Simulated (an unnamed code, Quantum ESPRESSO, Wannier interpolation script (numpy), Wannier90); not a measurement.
## Spin Hall response of ZrC

Aim: the intrinsic spin Hall conductivity of ZrC and its change with filling.

Program: the unnamed code. Level of theory: PBE, plane waves, spinors with spin–orbit coupling; Wannier interpolation. Results are calculated unless marked as measured.

The database entry behind the starting cell differs from later determinations by our own check (an axis about 0.7 % long against later determinations), so it need not match the best structure at ambient conditions.

### 1. Starting point

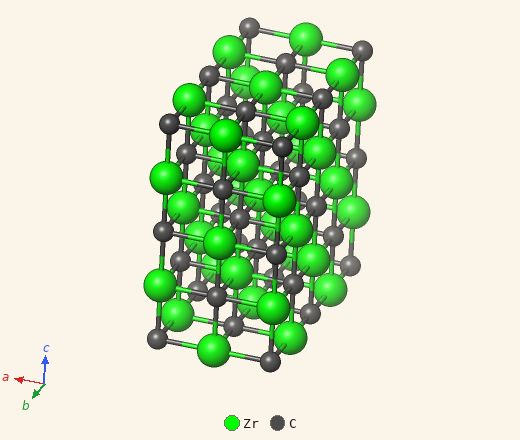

Start, viewed from a free direction; zirconium green, carbon dark grey. 1×2×2 cells are drawn. This picture shows the conventional cell, with its axes. Some periodic images of atoms are drawn too.

The cell is taken from the Crystallography Open Database. 

### 2. The state with spin–orbit coupling

Without spin–orbit coupling the spin Hall conductivity of a non-magnetic crystal vanishes, so the run uses two-component states. It also sets the energy scale for the windows of the Wannier step. A path through the zone is solved too, as a test for the model.

Input file input.yaml:

```yaml
crystal:
  lattice:
    - [0.0, 2.365, 2.365]
    - [2.365, 0.0, 2.365]
    - [2.365, 2.365, 0.0]
  atoms:
    - { symbol: Zr, position: [0.5, 0.5, 0.5] }
    - { symbol: C, position: [0.0, 0.0, 0.0] }
kpoints:
  mp_grid: { grid: [8, 8, 8] }
  band_path:
    path:
      - [0.0, 0.0, 0.0]
      - [0.5, 0.0, 0.5]
      - [0.625, 0.25, 0.625]
      - [0.375, 0.375, 0.75]
      - [0.0, 0.0, 0.0]
      - [0.5, 0.5, 0.5]
    npoints: 15
scf:
  occupations: { method: fermi_dirac, width: 0.05 }
  n_extra_bands: 20
  max_iter: 120
hamiltonian:
  xc: pbe
magnetization:
  noncollinear: true
  spin_orbit: true
output:
  write_bands: true
  eigenvalues: true
checkpoint:
  write: ck
```

Launch:

```sh
> dft run input.yaml --threads 2 --pin off --max-ram 6144MiB --backend cpu --events-out ev --progress --plain --runs-dir out
```

Numbers of over 12 decimals in the logs are rounded to 6 here.

Log:

```text
scf.n_extra_bands = 20 over 16 filled bands (N_el = 16.0): the run solves 36 bands
Engine: dft, aarch64-unknown-linux-gnu
Pseudopotentials: kind: paw_fr
Pseudopotential: Zr, paw_fr, valence charge 12, recommended cutoff 420 eV (normal), Zr.paw#standard-fr
Pseudopotential: C, paw_fr, valence charge 4, recommended cutoff 420 eV (normal), C.paw#standard-fr
Functional definition: PBE
  parameter kappa = 0.804
  parameter beta = 0.066725
  exchange = pbe_x(kappa = kappa, mu = beta*pi^2/3)
  correlation = pbe_c(beta = beta)
non-collinear run that drives no moment, with spin-orbit: no starting moment large enough to seed its density (crystal.atoms[].spin), no starting occupations that ask for one, no magnetisation constraint and no magnetic field, so the semilocal B_xc is pinned to zero
Crystal: 2 atoms, lattice volume = 26.456 Å³
Basis set: ecut = 420 eV, 531 PW (Γ)
Bands: 36, of which v1, the nominal top of the filled ones, is band 16 counted from 1 (15 counted from 0)
Symmetry: 48 space group operations + 48 with time reversal
Magnetic group: BNS 225.117 (UNI 1619), of the structure as read, at distance tolerance 3.0e-5 Å
k-points: 29 of 512
Projection manifold: j_resolved (fully-relativistic pseudo-atomic orbitals)
Non-local potential: Zr, projectors of the file, l = 0: 3, l = 1: 4, l = 2: 4, l = 3: 4
Non-local potential: C, projectors of the file, l = 0: 2, l = 1: 4, l = 2: 2
PAW form: soft (Blöchl's): semilocal exchange-correlation on the pseudo side does not see the compensation charge
PAW one-centre angular grid: Zr, 590 points (default); XC on 64 Gauss nodes
PAW one-centre angular grid: C, 110 points (default); XC on 64 Gauss nodes
Initial density: superposition of atomic densities (chi_scale 0.1, normalization cell, long waves kept (reshape's long-wave potential 0.00 eV rms))
Initial wavefunctions: pseudopotential atomic-orbital guess
Functional: x = pbe(κ = 0.804, μ = 0.219515), c = pbe(β = 0.066725)
SCF iter   1: F=—  HF=-4437.958944 eV  |F-HF|=—  |Δ(HF+E_count)|=         —  Δρ=8.57e-2  dr2=3.04e0  dr2_m=0.00e0 (ungated)  ethr=3.10e-3  |M|=0.00e0 ∫|m|=0.00e0 μB  |m|>n=0.0e0 m-floor=0.0e0 τ_xc=0.0e0  β_m=0.30  ⟨swp⟩=5.3  Hψ=2267  notcnv=0  defer=176
preconditioner: auto → none  [metal: Δε(μ)=0.054 eV  Ē_g=23.582 eV  σ=0.050 eV  W_gap=0.26  n_scr=8 (ndim 8)  ℏωp=27.0 eV  f_vac=0.000  D(μ)=0.25/eV (n_scr^D=0)  sad-step TF]
SCF iter   2: F=—  HF=-4437.487767 eV  |F-HF|=—  |Δ(HF+E_count)|=   4.71e-1  Δρ=4.40e-2  dr2=7.67e-1  dr2_m=0.00e0 (ungated)  ethr=3.10e-3  |M|=0.00e0 ∫|m|=0.00e0 μB  |m|>n=0.0e0 m-floor=0.0e0 τ_xc=0.0e0  β_m=0.44  ⟨swp⟩=2.0  Hψ=744  notcnv=0  defer=358
SCF iter   3: F=—  HF=-4437.345074 eV  |F-HF|=—  |Δ(HF+E_count)|=   1.43e-1  Δρ=1.24e-2  dr2=2.09e-2  dr2_m=0.00e0 (ungated)  ethr=3.10e-3  |M|=0.00e0 ∫|m|=0.00e0 μB  |m|>n=0.0e0 m-floor=0.0e0 τ_xc=0.0e0  β_m=0.65  ⟨swp⟩=2.0  Hψ=557  notcnv=0  defer=358
SCF iter   4: F=—  HF=-4437.346451 eV  |F-HF|=—  |Δ(HF+E_count)|=   1.38e-3  Δρ=1.18e-3  dr2=2.01e-4  dr2_m=0.00e0 (ungated)  ethr=1.31e-4  |M|=0.00e0 ∫|m|=0.00e0 μB  |m|>n=0.0e0 m-floor=0.0e0 τ_xc=0.0e0  β_m=0.64  ⟨swp⟩=2.1  Hψ=648  notcnv=0  defer=356
SCF iter   5: F=—  HF=-4437.346538 eV  |F-HF|=—  |Δ(HF+E_count)|=   8.70e-5  Δρ=2.44e-4  dr2=7.80e-6  dr2_m=0.00e0 (ungated)  ethr=1.26e-6  |M|=0.00e0 ∫|m|=0.00e0 μB  |m|>n=0.0e0 m-floor=0.0e0 τ_xc=0.0e0  β_m=0.82  ⟨swp⟩=2.4  Hψ=561  notcnv=0  defer=356
SCF iter   6: F=—  HF=-4437.346541 eV  |F-HF|=—  |Δ(HF+E_count)|=   2.70e-6  Δρ=2.94e-5  dr2=1.32e-7  dr2_m=0.00e0 (ungated)  ethr=4.87e-8  |M|=0.00e0 ∫|m|=0.00e0 μB  |m|>n=0.0e0 m-floor=0.0e0 τ_xc=0.0e0  β_m=0.85  ⟨swp⟩=1.8  Hψ=477  notcnv=0  defer=356
SCF iter   7: F=-4437.346541 eV  HF=-4437.346541 eV  |F-HF|=4.99e-10  |Δ(HF+E_count)|=   2.97e-8  Δρ=3.47e-6  dr2=1.34e-9  dr2_m=0.00e0 (ungated)  ethr=6.25e-10  |M|=0.00e0 ∫|m|=0.00e0 μB  |m|>n=0.0e0 m-floor=0.0e0 τ_xc=0.0e0  ⟨swp⟩=8.3  Hψ=2462  notcnv=0
SCF 1 converged in 7 iterations: F = -4437.346541 eV  dr2 = 1.34e-9
  greatest PAW one-centre occupation: 0.995 electrons in one spin orbital (limit 2), on the Zr atom at site 0 (counted from 0), in its partial waves of l = 0
NSCF: frozen V_eff on 76 k-points
SCF converged after 7 iterations
Magnetization: |M| = 0.0000 μB,  M = (+0.0000, +0.0000, +0.0000) μB
Absolute magnetization: 0.0000 μB (∫|m|)
  site 0: m = (+0.0000, +0.0000, +0.0000) μB, |m| = 0.0000 μB  (R = 0.98 Å)
  site 1: m = (+0.0000, +0.0000, +0.0000) μB, |m| = 0.0000 μB  (R = 0.98 Å)
Free energy (F): -4437.346541 eV
Harris-Foulkes:  -4437.346541 eV  (|F-HF|=4.99e-10)
Internal energy: -4437.343651 eV  (E = F + TS)
E sigma→0 (E₀):  -4437.345096 eV
Entropy (-TS):   -0.002890 eV (-1.445 meV/atom)
Fermi energy:    14.507655 eV
--- Per-component energies (eV) ---
  E_band       = -54.168061
  E_kinetic    = 421.188995
  E_local      = -604.488353  (includes V_loc(G=0)·N_el)
  E_nonlocal   = 104.354919
  E_hartree    = 181.213340
  E_xc         = -210.988980
  E_vxc        = -252.187640  (∫ρ·V_xc dr)
  E_paw        = -3052.759785  (= ΣΔE_a)
  E_vpaw       = -85.463010  (= ΣTr[D̂ρ^β])
  E_aug_tail   = 0.000039  (compensation charges beyond the density's cutoff)
  E_ewald      = -1275.863827
  E_smearing   = -0.002890  (= −TS)
  E_closure    = -0.000000  (closes the sum)
  Σ components = -4437.346541   (vs F -4437.346541, Δ=0.00e0)
--- Band table (eV; the first three rows and the last of 29) ---
  k-point 0: bands = [... 12 lower, 15.5020, 15.5020, 15.5020, 15.5020, 15.6143, 15.6143, 15.6143, 15.6143, ... 16 higher]
  k-point 1: bands = [... 12 lower, 14.1774, 14.1774, 14.1842, 14.1842, 16.1279, 16.1279, 16.1302, 16.1302, ... 16 higher]
  k-point 2: bands = [... 12 lower, 12.8248, 12.8248, 12.8390, 12.8390, 17.0679, 17.0679, 17.0729, 17.0729, ... 16 higher]
  k-point 28: bands = [... 12 lower, 12.1476, 12.1476, 12.2901, 12.2901, 17.7755, 17.7755, 17.7921, 17.7921, ... 16 higher]
```

The job ended after 5.3 s (2 threads of Arm Neoverse V2, shared host; peak memory 0.39 GiB; 10 s of CPU time).

In the SCF lines HF is the Harris–Foulkes energy and dr2 the Hartree energy of the density residual, in eV; the loop may stop once dr2 is under the threshold and the program's other checks hold. Hψ counts applications of the Hamiltonian.

This step gave:

```yaml
fermi_energy: 14.51 eV
```

The run, held to time reversal, converged; its Fermi energy lies at 14.51 eV on this program's zero.

### 3. The Wannier set

The dense sums are done on a tight-binding model made from this coarse mesh. The frozen window covers the Fermi energy, where the model has to be best; the outer window reaches high to give the trial orbitals states to project on.

Trial orbitals: Zr 5s, Zr 5p, Zr 4d, C 2s and C 2p (26 spinor functions). The windows are counted from the Fermi energy of the run before: outer to 44.5 eV above it, frozen to 3.0 eV.

input.yaml, the sections that differ from step 2:

```yaml
kpoints:
  mp_grid: { grid: [8, 8, 8] }
checkpoint:
  read: ck
output:
  wannier:
    kmesh: [5, 5, 5]
    projections:
      - { species: Zr, l: s, shell: 5 }
      - { species: Zr, l: p, shell: 5 }
      - { species: Zr, l: d, shell: 4 }
      - { species: C, l: s, shell: 2 }
      - { species: C, l: p, shell: 2 }
    seedname: w
    disentanglement: { window: [3.16, 58.99], frozen_window: [3.16, 17.51] }
# crystal, scf, hamiltonian, magnetization: as in step 2
```

Log:

```text
Zr: the file doesn't list 5p, so it is added from the neutral free atom; the dataset's partial waves leave at most 3.6e-4 of an orbital's norm unspanned inside its sphere
[...]
Crystal: 2 atoms, lattice volume = 26.456 Å³
Basis set: ecut = 420 eV, 531 PW (Γ)
Bands: 36, of which v1, the nominal top of the filled ones, is band 16 counted from 1 (15 counted from 0)
Symmetry: 48 space group operations + 48 with time reversal
[...]
k-points: 29 of 512
Projection manifold: j_resolved (fully-relativistic pseudo-atomic orbitals)
[...]
Stability of the state it starts from, as read at its close in the noncollinear treatment: not read negative (Ritz values of 1 − χ₀K, real part plus size of imaginary part, from 0.71 to 1.1, by its mixing steps under the symmetry group of the SCF that read it)
[...]
iter 1 solved again at ethr=7.10e-7 eV; its pass at ethr=3.10e-3 eV (dr2=1.14e-4 eV) is discarded
SCF iter   1: F=—  HF=-4437.346540 eV  |F-HF|=—  |Δ(HF+E_count)|=         —  Δρ=3.19e-6  dr2=1.42e-9  dr2_m=0.00e0 (ungated)  ethr=7.10e-7  |M|=0.00e0 ∫|m|=0.00e0 μB  |m|>n=0.0e0 m-floor=0.0e0 τ_xc=0.0e0  β_m=0.30  ⟨swp⟩=4.3  Hψ=3569  notcnv=0
eigensolver tolerance schedule: the retry pair's looser diagonalisation over-reported the residual by 79776.50 of it (diagonalisation noise at an unbounded share of the residual, at the tolerance the schedule requests for it); recorded, not acted on — ethr = c·dr2/N_el stays at c = 1.0e-1
[...]
SCF iter   2: F=—  HF=-4437.346541 eV  |F-HF|=—  |Δ(HF+E_count)|=   9.57e-7  Δρ=2.45e-6  dr2=3.97e-10  dr2_m=0.00e0 (ungated)  ethr=8.90e-12  |M|=0.00e0 ∫|m|=0.00e0 μB  |m|>n=0.0e0 m-floor=0.0e0 τ_xc=0.0e0  β_m=0.32  ⟨swp⟩=6.1  Hψ=2048  notcnv=0
SCF iter   3: F=-4437.346541 eV  HF=-4437.346541 eV  |F-HF|=2.46e-11  |Δ(HF+E_count)|=  4.55e-12  Δρ=1.60e-6  dr2=1.57e-10  dr2_m=0.00e0 (ungated)  ethr=2.48e-12  |M|=0.00e0 ∫|m|=0.00e0 μB  |m|>n=0.0e0 m-floor=0.0e0 τ_xc=0.0e0  ⟨swp⟩=1.0  Hψ=1177  notcnv=0
SCF 1 converged in 3 iterations: F = -4437.346541 eV  dr2 = 1.57e-10
[...]
NSCF: frozen V_eff on 12 k-points
the Wannier pass solved 12 of the 125 points of its mesh, and has the states at the others by symmetry: states obtained by the crystal's operations at points that were solved too leave a residual of 2.64e-13 eV (read by the count's bands and the next), within 4.76e-6 eV
[...]
SCF converged after 3 iterations
Magnetization: |M| = 0.0000 μB,  M = (+0.0000, +0.0000, +0.0000) μB
Absolute magnetization: 0.0000 μB (∫|m|)
  site 0: m = (+0.0000, +0.0000, +0.0000) μB, |m| = 0.0000 μB  (R = 0.98 Å)
  site 1: m = (+0.0000, +0.0000, +0.0000) μB, |m| = 0.0000 μB  (R = 0.98 Å)
Free energy (F): -4437.346541 eV
[...]
Internal energy: -4437.343651 eV  (E = F + TS)
E sigma→0 (E₀):  -4437.345096 eV
Entropy (-TS):   -0.002890 eV (-1.445 meV/atom)
Fermi energy:    14.507661 eV
[...]
--- Band table (eV; the first three rows and the last of 29) ---
  k-point 0: bands = [... 12 lower, 15.5020, 15.5020, 15.5020, 15.5020, 15.6143, 15.6143, 15.6143, 15.6143, ... 16 higher]
  k-point 1: bands = [... 12 lower, 14.1774, 14.1774, 14.1842, 14.1842, 16.1279, 16.1279, 16.1302, 16.1302, ... 16 higher]
  k-point 2: bands = [... 12 lower, 12.8248, 12.8248, 12.8390, 12.8390, 17.0679, 17.0679, 17.0729, 17.0729, ... 16 higher]
  k-point 28: bands = [... 12 lower, 12.1476, 12.1476, 12.2901, 12.2901, 17.7755, 17.7755, 17.7921, 17.7921, ... 16 higher]
```

The job ended after 14 s (2 threads; peak memory 0.69 GiB; 26 s of CPU time).

The run wrote the overlaps, projections and energies for the next step.

### 4. Interpolation on dense meshes

The spin Berry curvature peaks sharply where spin–orbit coupling splits states near the Fermi energy, so the sum is repeated on finer meshes, and a temperature smooths the occupation step.

A script picks the subspace from the projections, lowers the spread by a short descent, and takes spin and orbital operators from the orthonormalised projections. Pairs of states closer than 0.02 eV are damped in the spin and orbital sums (the key broadening serves the optics alone). Meshes are rounded to multiples of the Wannier mesh, and the results are averaged over the point group, which imposes its zeros and equalities. The tops of the windows are set anew from the energies on the Wannier mesh. 

Input file berry.in:

```
seed = w
model = projections
fermi_energy = 14.50766
temperature = 300
threads = 2
electrons = 8
meshes = 30 30 30  60 60 60  90 90 90
reduce_mesh = true
outer_window = 3.16 56.73
frozen_window = 3.16 17.51
subspace_iterations = 15
spread_steps = 150
start = atomic
broadening = 0.1
bands_file = bands.tsv
path = 0 0 0  0.5 0 0.5  0.625 0.25 0.625  0.375 0.375 0.75  0 0 0  0.5 0.5 0.5
check_window = 1.5
```

Launch:

```sh
> python berry.py berry.in
```

Log:

```text
Wannier interpolation of Berry-phase quantities

 bands 70, functions 26, k-points 125 (5 5 5), neighbours 8
 states in the outer window: 54 to 60; frozen: 8 to 18
 subspace: Omega_I = 20.9986 A^2 after 15 iterations; least singular value of the projections 6.42e-02; spread descent 18 steps; share on the trial orbitals 0.9862
 total spread 34.8695 A^2
   n      centre (A)                     spread (A^2)
   1    2.3650    2.3650    2.3650     2.0201
   2    2.3650    2.3650    2.3650     2.0201
   3    2.3650    2.3650    2.3650     2.1351
   4    2.3650    2.3650    2.3650     2.1351
   5    2.3650    2.3650    2.3650     2.1351
   6    2.3650    2.3650    2.3650     2.1351
[...]
sums are averaged over 96 operations of the point group (48 with time reversal)
 Fermi level of the model for 8 electrons at 300 K: 14.5730 eV (+65 meV from the typed one)

 bands on the path within 1.5 eV of the Fermi level: miss against the run's own, r.m.s. 17.6 meV, largest 91 meV (528 levels)
 model ready after 8 s

 anomalous Hall conductivity at the Fermi level (S/cm)
   mesh            T = 0: yz          zx          xy    |  T: yz          zx          xy       seconds   points summed
   30   30   30          0.0         0.0         0.0  |         0.0         0.0         0.0      15.4     27000
   60   60   60          0.0         0.0         0.0  |         0.0         0.0         0.0       5.3      9000
   90   90   90          0.0         0.0         0.0  |         0.0         0.0         0.0      14.0     24375
 mesh 30 30 30: spin Hall z:xy x:yz y:zx    -367.7    -367.7    -367.7; orbital     581.3     581.3     581.3; Nernst   0.000   0.000   0.000
 mesh 60 60 60: spin Hall z:xy x:yz y:zx    -368.3    -368.3    -368.3; orbital     576.2     576.2     576.2; Nernst   0.000   0.000   0.000
 mesh 90 90 90: spin Hall z:xy x:yz y:zx    -368.8    -368.8    -368.8; orbital     580.1     580.1     580.1; Nernst   0.000   0.000   0.000
 largest part removed by the averaging on the shifted mesh 30 30 30 (noise of model and mesh): ahc 0, shc 3, ohc 46

 at the Fermi level, T = 300 K: states below 8.000, density of states 0.268 /eV a cell
[...]
plasma energies xx yy zz (eV):    3.090    3.090    3.090
[...]
spin Hall conductivity ((hbar/e) S/cm); rows current, columns field
   x         0.0        0.0        0.0
             0.0        0.0     -368.8
             0.0      368.8        0.0
   y         0.0        0.0      368.8
             0.0        0.0        0.0
          -368.8        0.0        0.0
   z         0.0     -368.8        0.0
           368.8        0.0        0.0
             0.0        0.0        0.0
 orbital (atom-centred) Hall conductivity ((hbar/e) S/cm); rows current, columns field
   x         0.0        0.0        0.0
             0.0        0.0      580.1
             0.0     -580.1        0.0
   y         0.0        0.0     -580.1
             0.0        0.0        0.0
           580.1        0.0        0.0
   z         0.0      580.1        0.0
          -580.1        0.0        0.0
             0.0        0.0        0.0
[...]
done after 43 s
```

Run time: 43 s. Hardware: 2 threads; peak memory 0.42 GiB; 81 s of CPU time.

Counting electrons on the dense mesh moves the Fermi energy by +65 meV from the typed one; the mesh and smearing of the self-consistent run and the miss of the model all enter. All sums of the script use the moved value.

The model follows the run's bands within 1.5 eV of the Fermi energy to 18 meV r.m.s. and 91 meV at worst, inside the 50 and 400 meV that were set as limits.

Wannier model against the run's bands. Electronic bands along the path, in eV, zero at the Fermi level of the self-consistent run; # counts the bands kept:

```csv
point,#1,#2,#3,#4,#5,#6,#7,#8
Γ,0.93,0.93,0.99,0.99,0.99,0.99,1.11,1.11
X,-2.04,-2.04,-1.67,-1.67,0.04,0.04,0.16,0.16
U,-2.97,-2.97,-2.25,-2.25,-1.50,-1.50,1.58,1.58
K,-2.97,-2.97,-2.25,-2.25,-1.50,-1.50,1.58,1.58
Γ,0.93,0.93,0.99,0.99,0.99,0.99,1.11,1.11
L,-5.17,-5.17,-2.85,-2.85,-2.83,-2.83,4.58,4.58
```

The same for DFT:

```
point     #1     #2     #3     #4     #5     #6    #7    #8
    Γ   0.94   0.94   0.99   0.99   0.99   0.99  1.11  1.11
    X  -2.05  -2.05  -1.66  -1.66   0.03   0.03  0.14  0.14
    U  -2.97  -2.97  -2.25  -2.25  -1.50  -1.50  1.53  1.53
    K  -2.97  -2.97  -2.25  -2.25  -1.50  -1.50  1.53  1.53
    Γ   0.94   0.94   0.99   0.99   0.99   0.99  1.11  1.11
    L  -5.18  -5.18  -2.84  -2.84  -2.82  -2.82  4.44  4.44
```

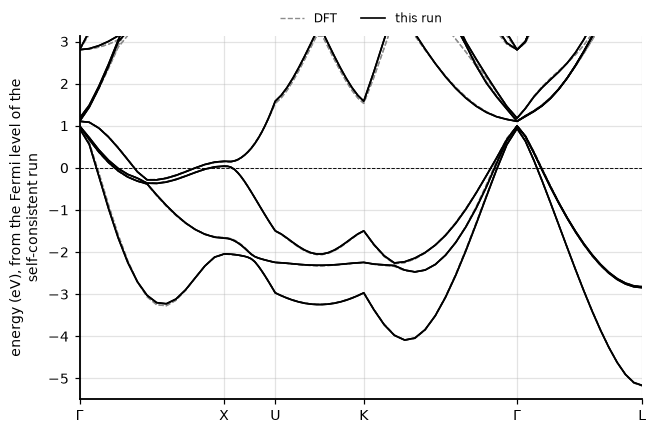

Electronic bands along the path; dashed: DFT.

On the meshes from coarse to fine the spin Hall component z:xy at 300 K reads -368, -368 and -369 (hbar/e) S/cm. The last step changes it by under 1 %, so at the Fermi energy the sum has settled for this model.

T = 300 K, mesh [90, 90, 90]. The spin Hall conductivity, z:xy = x:yz = y:zx by shift of the Fermi energy, zero at the neutral filling:

```csv
shift of the Fermi energy (eV),"spin Hall conductivity, z:xy = x:yz = y:zx ((hbar/e) S/cm)"
-1.50,20
-1.25,14.7
-1.00,0.8
-0.75,-31.8
-0.50,-156
-0.25,-469
0.00,-369
0.25,-89.1
0.50,-44.1
0.75,-27.6
1.00,-33.1
1.25,15.1
1.50,-22.2
```

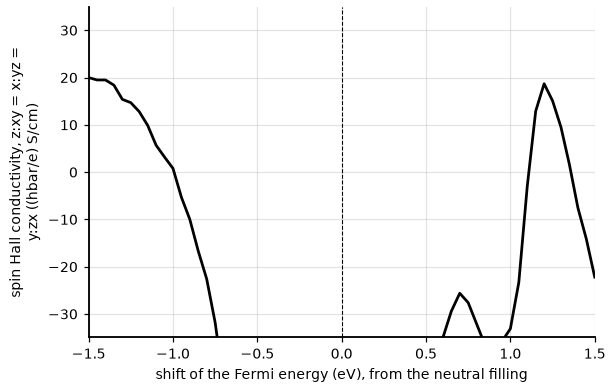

Spin Hall conductivity, z:xy = x:yz = y:zx against shift of the Fermi energy.

The orbital current is built from atom-centred L of all projected shells; its size, and at times its sign, hang on that choice and on the model.

T = 300 K, mesh [90, 90, 90]. Orbital Hall conductivity, z:xy = x:yz = y:zx against shift of the Fermi energy, zero at the neutral filling:

```csv
shift of the Fermi energy (eV),"orbital Hall conductivity, z:xy = x:yz = y:zx ((hbar/e) S/cm)"
-1.4,2928
-1.2,2965
-1.0,2932
-0.8,2810
-0.6,2512
-0.4,1401
-0.2,507
0.0,580
0.2,1046
0.4,1270
0.6,1362
0.8,1432
1.0,1507
1.2,1787
1.4,1837
```

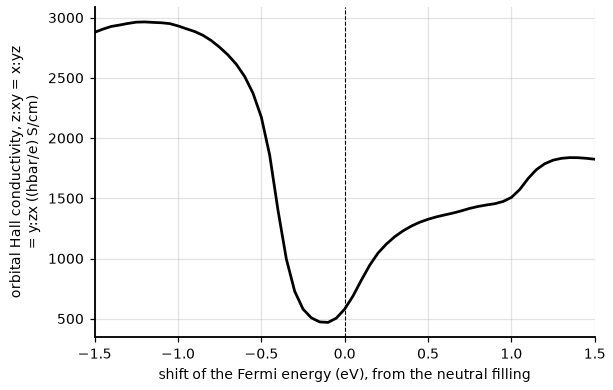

Orbital Hall conductivity, z:xy = x:yz = y:zx against shift of the Fermi energy.

[end of part 1 of 2]

[Logs and program files are shortened in this print: banners, set-up blocks, solver, clock and traceback lines can be left out without a mark of their own.]

[Logs are printed without paths, hosts, clocks, repeated set-up lines and the standing remarks that a program may print on its own settings, such as how far it seeks lower states.]

[Hosts, paths, dates, database ids (printed as entryN), source tags and the programs' standing remarks are cut or masked in the printed files.]

[Where a cell is said to come from a database of computed structures, the database is the Materials Project.]

[Lattice constants of own cells that a recipe calls measured were typed without a cited source.]

[This study's Quantum ESPRESSO runs used version 7.5.]
